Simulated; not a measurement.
# Preparing BeH2 (Ibam) as a host crystal, part 3 of 3

Aim: the runs on the perfect crystal BeH2 (Ibam) that a defect calculation needs first.

Plane-wave PAW DFT, r2SCAN; relaxation of the host's cell and atoms (the session's first sound run).

So far: Set-up; Host cell relaxation; Primitive cell on a dense mesh; Self-consistent run; Defect free supercell relaxed from its symmetric sites.

### 6. Defect free supercell relaxed from displaced atoms

This step: plane-wave PAW DFT, r2SCAN; relaxation of the defect-free supercell from random displacements, a test of the host's stability.

File pristine.rattled/input.yaml:

```yaml
crystal:
  lattice:
    - [0.0, 8.9530217314, 7.636194644]
    - [4.101265991, 0.0, 7.636194644]
    - [4.101265991, 8.9530217314, 0.0]
  atoms:
    - { symbol: Be, position: [0.125, 0.625, 0.375] }
    - { symbol: Be, position: [0.375, 0.875, 0.625] }
    - { symbol: Be, position: [0.625, 0.125, 0.875] }
    - { symbol: Be, position: [0.875, 0.375, 0.125] }
    - { symbol: Be, position: [0.125, 0.625, 0.875] }
    - { symbol: Be, position: [0.375, 0.875, 0.125] }
    - { symbol: Be, position: [0.625, 0.125, 0.375] }
    - { symbol: Be, position: [0.875, 0.375, 0.625] }
    - { symbol: Be, position: [0.022785241, 0.477214759, 0.6453093274] }
    - { symbol: Be, position: [0.272785241, 0.727214759, 0.8953093274] }
    - { symbol: Be, position: [0.522785241, 0.977214759, 0.1453093274] }
    - { symbol: Be, position: [0.772785241, 0.227214759, 0.3953093274] }
    - { symbol: Be, position: [0.1453093274, 0.3546906726, 0.022785241] }
    - { symbol: Be, position: [0.3953093274, 0.6046906726, 0.272785241] }
    - { symbol: Be, position: [0.6453093274, 0.8546906726, 0.522785241] }
    - { symbol: Be, position: [0.8953093274, 0.1046906726, 0.772785241] }
    - { symbol: Be, position: [0.1046906726, 0.8953093274, 0.227214759] }
    - { symbol: Be, position: [0.3546906726, 0.1453093274, 0.477214759] }
    - { symbol: Be, position: [0.6046906726, 0.3953093274, 0.727214759] }
    - { symbol: Be, position: [0.8546906726, 0.6453093274, 0.977214759] }
    - { symbol: Be, position: [0.227214759, 0.772785241, 0.6046906726] }
    - { symbol: Be, position: [0.477214759, 0.022785241, 0.8546906726] }
    - { symbol: Be, position: [0.727214759, 0.272785241, 0.1046906726] }
    - { symbol: Be, position: [0.977214759, 0.522785241, 0.3546906726] }
    - { symbol: H, position: [0.169147821, 0.9826932458, 0.2425507529] }
    - { symbol: H, position: [0.419147821, 0.2326932458, 0.4925507529] }
    - { symbol: H, position: [0.669147821, 0.4826932458, 0.7425507529] }
    - { symbol: H, position: [0.919147821, 0.7326932458, 0.9925507529] }
    - { symbol: H, position: [0.0173067542, 0.830852179, 0.3943918197] }
    - { symbol: H, position: [0.2673067542, 0.080852179, 0.6443918197] }
    - { symbol: H, position: [0.5173067542, 0.330852179, 0.8943918197] }
    - { symbol: H, position: [0.7673067542, 0.580852179, 0.1443918197] }
    - { symbol: H, position: [0.2425507529, 0.6056081803, 0.669147821] }
    - { symbol: H, position: [0.4925507529, 0.8556081803, 0.919147821] }
    - { symbol: H, position: [0.7425507529, 0.1056081803, 0.169147821] }
    - { symbol: H, position: [0.9925507529, 0.3556081803, 0.419147821] }
    - { symbol: H, position: [0.1056081803, 0.7425507529, 0.9826932458] }
    - { symbol: H, position: [0.3556081803, 0.9925507529, 0.2326932458] }
    - { symbol: H, position: [0.6056081803, 0.2425507529, 0.4826932458] }
    - { symbol: H, position: [0.8556081803, 0.4925507529, 0.7326932458] }
    - { symbol: H, position: [0.2330608952, 0.7669391048, 0.4560145678] }
    - { symbol: H, position: [0.4830608952, 0.0169391048, 0.7060145678] }
    - { symbol: H, position: [0.7330608952, 0.2669391048, 0.9560145678] }
    - { symbol: H, position: [0.9830608952, 0.5169391048, 0.2060145678] }
    - { symbol: H, position: [0.2060145678, 0.2939854322, 0.4830608952] }
    - { symbol: H, position: [0.4560145678, 0.5439854322, 0.7330608952] }
    - { symbol: H, position: [0.7060145678, 0.7939854322, 0.9830608952] }
    - { symbol: H, position: [0.9560145678, 0.0439854322, 0.2330608952] }
    - { symbol: H, position: [0.0169391048, 0.4830608952, 0.7939854322] }
    - { symbol: H, position: [0.2669391048, 0.7330608952, 0.0439854322] }
    - { symbol: H, position: [0.5169391048, 0.9830608952, 0.2939854322] }
    - { symbol: H, position: [0.7669391048, 0.2330608952, 0.5439854322] }
    - { symbol: H, position: [0.0439854322, 0.9560145678, 0.7669391048] }
    - { symbol: H, position: [0.2939854322, 0.2060145678, 0.0169391048] }
    - { symbol: H, position: [0.5439854322, 0.4560145678, 0.2669391048] }
    - { symbol: H, position: [0.7939854322, 0.7060145678, 0.5169391048] }
    - { symbol: H, position: [0.1443918197, 0.5074492471, 0.2673067542] }
    - { symbol: H, position: [0.3943918197, 0.7574492471, 0.5173067542] }
    - { symbol: H, position: [0.6443918197, 0.0074492471, 0.7673067542] }
    - { symbol: H, position: [0.8943918197, 0.2574492471, 0.0173067542] }
    - { symbol: H, position: [0.0074492471, 0.6443918197, 0.580852179] }
    - { symbol: H, position: [0.2574492471, 0.8943918197, 0.830852179] }
    - { symbol: H, position: [0.5074492471, 0.1443918197, 0.080852179] }
    - { symbol: H, position: [0.7574492471, 0.3943918197, 0.330852179] }
    - { symbol: H, position: [0.2326932458, 0.419147821, 0.8556081803] }
    - { symbol: H, position: [0.4826932458, 0.669147821, 0.1056081803] }
    - { symbol: H, position: [0.7326932458, 0.919147821, 0.3556081803] }
    - { symbol: H, position: [0.9826932458, 0.169147821, 0.6056081803] }
    - { symbol: H, position: [0.080852179, 0.2673067542, 0.0074492471] }
    - { symbol: H, position: [0.330852179, 0.5173067542, 0.2574492471] }
    - { symbol: H, position: [0.580852179, 0.7673067542, 0.5074492471] }
    - { symbol: H, position: [0.830852179, 0.0173067542, 0.7574492471] }
basis:
  ecutwfc: 500
  xc_grid: 2
hamiltonian:
  xc: r2scan
kpoints:
  mp_grid: { grid: [1, 1, 1] }
scf:
  occupations: { method: fermi_dirac, width: 0.01 }
  max_iter: 80
output:
  forces: true
relax:
  f_tol: 0.01
  max_steps: 120
  random_displacement: { amplitude: 0.08, seed: 57 }
checkpoint:
  write: "../pristine.rattled.run"
  compress: false
  write_wavefunctions: false
  write_every: 100000
```

The run is started by

```
> dft run input.yaml --threads 4 --pin off --max-ram 7536MiB --backend cpu --events-out ev --progress --plain --runs-dir out
```

Numbers of over 12 decimals in the logs are rounded to 6 here.

What it wrote:

```text
[...]
Crystal: 72 atoms, lattice volume = 560.783 Å³
Basis set: ecut = 500 eV, 14213 PW (Γ), exchange–correlation on 180×128×144 points (8 copies of the dense FFT grid, shifted against one another)
Bands: 120, of which v1, the nominal top of the filled ones, is band 48 counted from 1 (47 counted from 0)
Symmetry: 1 space group operations
k-points: 1
[...]
SCF iter   1: F=—  HF=-3009.077070 eV  |F-HF|=—  |Δ(HF+E_count)|=         —  Δρ=4.71e-3  dr2=1.42e-1  dr2_τ=7.90e-1  ethr=1.77e-3  ⟨swp⟩=9.0  Hψ=763  notcnv=0  defer=22
[...]
SCF iter   7: F=-3009.188262 eV  HF=-3009.188262 eV  |F-HF|=3.18e-8  |Δ(HF+E_count)|=   3.70e-6  Δρ=2.98e-6  dr2=4.17e-8  dr2_τ=8.15e-10  ethr=2.60e-9  ⟨swp⟩=4.0  Hψ=196  notcnv=0
SCF 1 converged in 7 iterations: F = -3009.188262 eV  dr2 = 4.17e-8
[...]
relax step   1: F+E_penalty+E_count = -3009.18826193 eV  Δ(F+E_penalty+E_count) = +0.000e0 eV  max|allowed force component| = 1.735e0 eV/Å  Δτ_max = 0.0000 Å  (7 SCF iters, dr2 threshold 2.50e-6 eV, accepted)
[...]
relax step   2: F+E_penalty+E_count = -3010.90923186 eV  Δ(F+E_penalty+E_count) = -1.721e0 eV  max|allowed force component| = 7.919e-1 eV/Å  Δτ_max = 0.0954 Å  (5 SCF iters, dr2 threshold 1.00e-4 eV, accepted)
relax step   3: F+E_penalty+E_count = -3011.21956589 eV  Δ(F+E_penalty+E_count) = -3.103e-1 eV  max|allowed force component| = 1.892e-2 eV/Å  Δτ_max = 0.0656 Å  (5 SCF iters, dr2 threshold 3.92e-5 eV, accepted)
relax step   4: F+E_penalty+E_count = -3011.21956606 eV  Δ(F+E_penalty+E_count) = -1.755e-7 eV  max|allowed force component| = 1.893e-2 eV/Å  Δτ_max = 0.0000 Å  (3 SCF iters, accepted)
SCF iter   1: F=—  HF=-3011.221502 eV  |F-HF|=—  |Δ(HF+E_count)|=         —  Δρ=1.25e-3  dr2=4.94e-3  dr2_τ=3.06e-4  ethr=6.41e-5  ⟨swp⟩=4.0  Hψ=129  notcnv=0  defer=3
[...]
SCF iter   5: F=-3011.220793 eV  HF=-3011.220793 eV  |F-HF|=6.40e-9  |Δ(HF+E_count)|=   3.64e-7  Δρ=1.11e-6  dr2=8.51e-9  dr2_τ=2.20e-10  ethr=1.04e-10  ⟨swp⟩=4.0  Hψ=200  notcnv=0
SCF 5 converged in 5 iterations: F = -3011.220793 eV  dr2 = 8.51e-9
relax step   5: F+E_penalty+E_count = -3011.22079286 eV  Δ(F+E_penalty+E_count) = -1.227e-3 eV  max|allowed force component| = 1.649e-3 eV/Å  Δτ_max = 0.0140 Å  (5 SCF iters, accepted)
[...]
SCF iter   2: F=-3011.220793 eV  HF=-3011.220793 eV  |F-HF|=2.37e-9  |Δ(HF+E_count)|=   4.98e-9  Δρ=6.52e-7  dr2=2.97e-9  dr2_τ=4.89e-11  ethr=8.87e-12  ⟨swp⟩=2.0  Hψ=172  notcnv=0
SCF 6 converged in 2 iterations: F = -3011.220793 eV  dr2 = 2.97e-9
SCF converged after 2 iterations
Free energy (F): -3011.220793 eV
[...]
Internal energy: -3011.220793 eV  (E = F + TS)
E sigma→0 (E₀):  -3011.220793 eV
Fermi energy:    1.157149 eV
[...]
--- Forces (eV/Å), atoms counted from 1 ---
  atom   1  Be    -0.00020387     0.00080402    -0.00082414
  atom   2  Be    -0.00012673    -0.00093869     0.00016504
  atom   3  Be    -0.00047251     0.00042818    -0.00011499
  atom   4  Be     0.00072129    -0.00039536    -0.00009059
  atom   5  Be     0.00033144    -0.00081498    -0.00065870
  atom   6  Be     0.00034572     0.00030465    -0.00040472
  atom   7  Be    -0.00081894     0.00005688     0.00037487
  atom   8  Be     0.00036849     0.00043990    -0.00028479
  atom   9  Be    -0.00107352    -0.00045478    -0.00059422
  atom  10  Be     0.00077775     0.00053402     0.00049021
  atom  11  Be    -0.00022639     0.00012214     0.00003905
  atom  12  Be     0.00004966    -0.00059060     0.00022702
  atom  13  Be    -0.00018469    -0.00042350     0.00071487
  atom  14  Be    -0.00017881    -0.00039446    -0.00087757
  atom  15  Be     0.00010241     0.00117913     0.00036696
  atom  16  Be     0.00023277     0.00012580    -0.00055053
  atom  17  Be     0.00040878    -0.00074854    -0.00112933
  atom  18  Be    -0.00083694    -0.00024134    -0.00069454
  atom  19  Be    -0.00054696    -0.00092846     0.00030153
  atom  20  Be     0.00061025     0.00004967     0.00008553
  atom  21  Be    -0.00034058    -0.00016925     0.00040019
  atom  22  Be     0.00001310    -0.00006033     0.00065488
  atom  23  Be     0.00000111     0.00049947    -0.00042365
  atom  24  Be    -0.00014208    -0.00007290     0.00036178
  atom  25  H      0.00029096     0.00140628    -0.00003989
  atom  26  H     -0.00019389     0.00081159    -0.00050314
  atom  27  H      0.00027337    -0.00075619     0.00017786
  atom  28  H     -0.00046581     0.00021747     0.00001900
  atom  29  H     -0.00009719    -0.00069333    -0.00051054
  atom  30  H     -0.00033342    -0.00114673    -0.00082508
  atom  31  H      0.00016016     0.00130828     0.00073589
  atom  32  H     -0.00002038     0.00010831     0.00077387
  atom  33  H      0.00032611    -0.00008093    -0.00021623
  atom  34  H      0.00000091    -0.00067687    -0.00067090
  atom  35  H     -0.00065512     0.00009636     0.00002040
  atom  36  H      0.00037008    -0.00000050     0.00036356
  atom  37  H      0.00011427     0.00038237     0.00021970
  atom  38  H      0.00004414    -0.00028686    -0.00008392
  atom  39  H      0.00012463    -0.00051441     0.00025194
  atom  40  H     -0.00054587     0.00050293    -0.00034040
[...]
atom  61  H      0.00053413    -0.00046034    -0.00004030
  atom  62  H      0.00024854     0.00021769     0.00020728
  atom  63  H     -0.00038812    -0.00007199    -0.00051749
  atom  64  H      0.00052120     0.00027559     0.00028057
  atom  65  H      0.00089395     0.00037111     0.00005346
  atom  66  H      0.00004883    -0.00008848     0.00053833
  atom  67  H     -0.00050903     0.00013347     0.00058259
  atom  68  H      0.00010999    -0.00136894    -0.00062735
  atom  69  H     -0.00036078     0.00050362     0.00009116
  atom  70  H      0.00089929    -0.00073753    -0.00020890
  atom  71  H     -0.00088583    -0.00081082     0.00098968
  atom  72  H     -0.00045685     0.00108774    -0.00028598
  max |Σ_I F_I| component: 4.89e-4 eV/Å
--- Relaxed structure (5 steps of the walk, 5 accepted, 0 SCFs on fresh bases) ---
  F+E_penalty+E_count = -3011.22079286 eV   max|allowed force component| = 1.649e-3 eV/Å
  atoms:
    - { symbol: Be, position: [0.125735, 0.625339, 0.373924] }
    - { symbol: Be, position: [0.375459, 0.875470, 0.624148] }
    - { symbol: Be, position: [0.625381, 0.125627, 0.873985] }
    - { symbol: Be, position: [0.875543, 0.375362, 0.123918] }
    - { symbol: Be, position: [0.125701, 0.625240, 0.874204] }
    - { symbol: Be, position: [0.375617, 0.875462, 0.124186] }
    - { symbol: Be, position: [0.625368, 0.125579, 0.374390] }
    - { symbol: Be, position: [0.875605, 0.375465, 0.624280] }
    - { symbol: Be, position: [0.024884, 0.476251, 0.642690] }
    - { symbol: Be, position: [0.274989, 0.726039, 0.892596] }
    - { symbol: Be, position: [0.524931, 0.976229, 0.142640] }
    - { symbol: Be, position: [0.775022, 0.225955, 0.392582] }
    - { symbol: Be, position: [0.144029, 0.356756, 0.023573] }
    - { symbol: Be, position: [0.394096, 0.606832, 0.273535] }
    - { symbol: Be, position: [0.643896, 0.856831, 0.523640] }
    - { symbol: Be, position: [0.893966, 0.106929, 0.773568] }
    - { symbol: Be, position: [0.107228, 0.893919, 0.224578] }
    - { symbol: Be, position: [0.356978, 0.144187, 0.474821] }
    - { symbol: Be, position: [0.607082, 0.394016, 0.724673] }
    - { symbol: Be, position: [0.857049, 0.644032, 0.974770] }
    - { symbol: Be, position: [0.226057, 0.774760, 0.605717] }
    - { symbol: Be, position: [0.476120, 0.024695, 0.855672] }
    - { symbol: Be, position: [0.726157, 0.274784, 0.105617] }
    - { symbol: Be, position: [0.976152, 0.524770, 0.355638] }
    - { symbol: H, position: [0.170508, 0.982302, 0.240408] }
    - { symbol: H, position: [0.420223, 0.232636, 0.490644] }
    - { symbol: H, position: [0.670442, 0.481971, 0.740931] }
    - { symbol: H, position: [0.920502, 0.732067, 0.990744] }
    - { symbol: H, position: [0.019071, 0.830509, 0.392026] }
    - { symbol: H, position: [0.268967, 0.080671, 0.642233] }
    - { symbol: H, position: [0.518415, 0.330747, 0.892079] }
    - { symbol: H, position: [0.768711, 0.580568, 0.142126] }
    - { symbol: H, position: [0.242308, 0.607161, 0.669017] }
    - { symbol: H, position: [0.492422, 0.857102, 0.918950] }
    - { symbol: H, position: [0.742064, 0.107406, 0.169197] }
    - { symbol: H, position: [0.991981, 0.357354, 0.419128] }
    - { symbol: H, position: [0.107602, 0.741593, 0.981076] }
    - { symbol: H, position: [0.357513, 0.991881, 0.231028] }
    - { symbol: H, position: [0.607503, 0.241650, 0.481246] }
    - { symbol: H, position: [0.857324, 0.492246, 0.731020] }
    - { symbol: H, position: [0.234206, 0.766359, 0.455656] }
    - { symbol: H, position: [0.484126, 0.016360, 0.705733] }
    - { symbol: H, position: [0.734084, 0.266385, 0.955745] }
    - { symbol: H, position: [0.984334, 0.516451, 0.205529] }
    - { symbol: H, position: [0.206721, 0.294177, 0.483139] }
    - { symbol: H, position: [0.457144, 0.544335, 0.732661] }
    - { symbol: H, position: [0.706973, 0.794315, 0.982927] }
    - { symbol: H, position: [0.956970, 0.043977, 0.232893] }
    - { symbol: H, position: [0.016789, 0.484493, 0.792716] }
    - { symbol: H, position: [0.266952, 0.734245, 0.042603] }
    - { symbol: H, position: [0.516727, 0.984612, 0.292753] }
    - { symbol: H, position: [0.766974, 0.234472, 0.542535] }
    - { symbol: H, position: [0.043826, 0.956465, 0.765630] }
    - { symbol: H, position: [0.293973, 0.206440, 0.015578] }
    - { symbol: H, position: [0.544317, 0.456809, 0.265259] }
    - { symbol: H, position: [0.794225, 0.706796, 0.515229] }
    - { symbol: H, position: [0.143648, 0.508952, 0.267275] }
    - { symbol: H, position: [0.393359, 0.759412, 0.517239] }
    - { symbol: H, position: [0.643498, 0.009171, 0.767176] }
    - { symbol: H, position: [0.893748, 0.258931, 0.016958] }
    - { symbol: H, position: [0.009205, 0.643567, 0.579116] }
    - { symbol: H, position: [0.258701, 0.893659, 0.829357] }
    - { symbol: H, position: [0.509015, 0.143664, 0.079133] }
    - { symbol: H, position: [0.758973, 0.393402, 0.329070] }
    - { symbol: H, position: [0.232467, 0.420042, 0.856074] }
    - { symbol: H, position: [0.482270, 0.670328, 0.106184] }
    - { symbol: H, position: [0.731892, 0.920382, 0.356278] }
    - { symbol: H, position: [0.982594, 0.170343, 0.606266] }
    - { symbol: H, position: [0.080640, 0.268670, 0.007552] }
    - { symbol: H, position: [0.330929, 0.518446, 0.257463] }
    - { symbol: H, position: [0.580607, 0.768409, 0.507873] }
    - { symbol: H, position: [0.830568, 0.019088, 0.757232] }
```

Run time: 9.9 s. Hardware: 4 threads of Intel Xeon 6975P-C (Granite Rapids), shared host; peak memory 0.92 GiB; 37 s of CPU time.

Step by step:

| step | energy less that of the first step (eV) | largest force component (eV/Å) |
| --- | --- | --- |
| 1 | 0.0000 | 1.7348 |
| 2 | -1.7210 | 0.7919 |
| 3 | -2.0313 | 0.0189 |
| 4 | -2.0313 | 0.0189 |
| 5 | -2.0325 | 0.0016 |

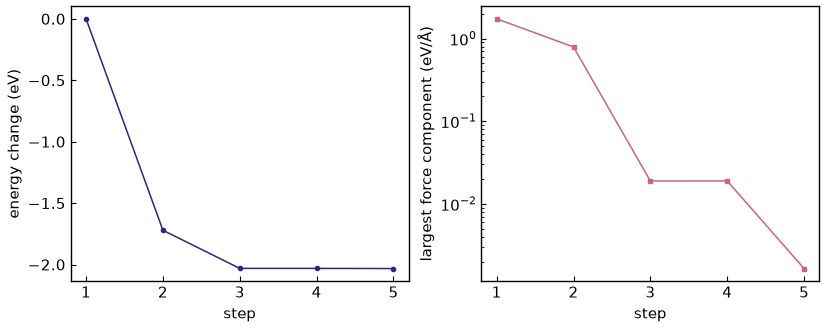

Energy and largest force along the relaxation.

The atoms that moved most (Å, from the sites as typed, ahead of the random displacement, the mean shift of all atoms taken out):

| atom | dx | dy | dz | length |
| --- | --- | --- | --- | --- |
| Be17 | -0.015 | 0.002 | 0.001 | 0.015 |
| Be12 | -0.015 | -0.002 | 0.000 | 0.015 |
| Be10 | -0.014 | -0.002 | 0.000 | 0.014 |
| Be15 | 0.014 | -0.002 | -0.002 | 0.014 |
| Be16 | 0.014 | -0.002 | -0.001 | 0.014 |
| Be21 | 0.014 | 0.002 | -0.001 | 0.014 |
| Be19 | -0.014 | 0.002 | 0.001 | 0.014 |
| Be24 | 0.014 | 0.002 | 0.000 | 0.014 |

The relaxation ends 28 meV an atom lower than the displaced start, with a largest force component of 0.0016 eV/Å.

### 7. Summary of results

| Quantity | Value |
| --- | --- |
| primitive cell vectors, lengths | 6.231, 6.231, 6.231 Å |
| supercell relaxed in its symmetry less the displaced and relaxed one | 0.000 eV |
| energy an atom at the zone centre alone less that on the dense mesh | 0.011 eV |

What this shows: Step 6: The energy fell by 2.033 eV from the randomly displaced start; against the sites as typed, Be17 ends farthest off, by 0.01 Å, once the mean shift is taken out. The displaced cell ends within 0.01 eV of the symmetric one relaxed in its symmetry, so no lower structure shows in this supercell. All at zero temperature.

[Logs are printed without paths, hosts, clocks, repeated set-up lines and the standing remarks that a program may print on its own settings, such as how far it seeks lower states.]

[Hosts, paths, dates, database ids (printed as entryN), source tags and the programs' standing remarks are cut or masked in the printed files.]

[Runs of the host that timed out are not shown.]

[For some hosts the program warned that the k-mesh of the response run may be too coarse for force constants and the static dielectric constant; such warnings are not always shown.]
